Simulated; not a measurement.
# Reflectivity of IrO₂

IrO₂ in the tetragonal space group P4₂/mnm, with a = 4.505 Å and c = 3.159 Å. The run used PBE, for independent particles, on a mesh of 8 × 8 × 12 k-points with the bands interpolated in between. The carriers enter as a Drude term with a damping of 0.05 eV, which is set by hand. The field points along the optic axis.

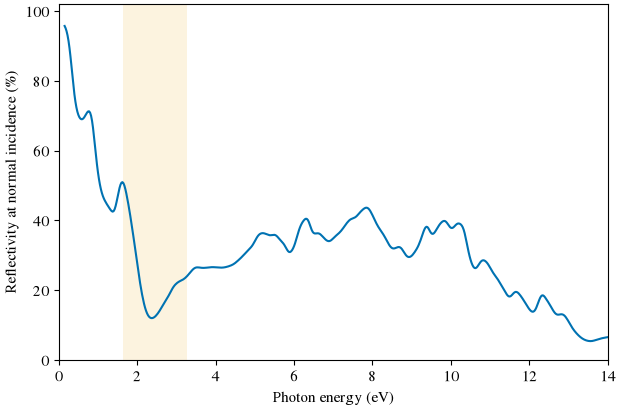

At 0.5 eV the metal reflects 70 % of the light. Within the visible range (shaded) the value runs between 12 and 51 %. The carriers alone would have a plasma energy of 3.0 eV; transitions between bands shape the curve as well.

Local fields are left out. Spin–orbit coupling, sizeable for Ir, isn't included.

Unless a measurement is named, the values are calculated.

Measured cost: 85 s on 4 threads of Arm Neoverse V2, shared host (SCF, optical response and bands, PBE, IrO2, 6 atoms, k-mesh 7×7×9, cutoff 420 eV, dense mesh 8×8×12).
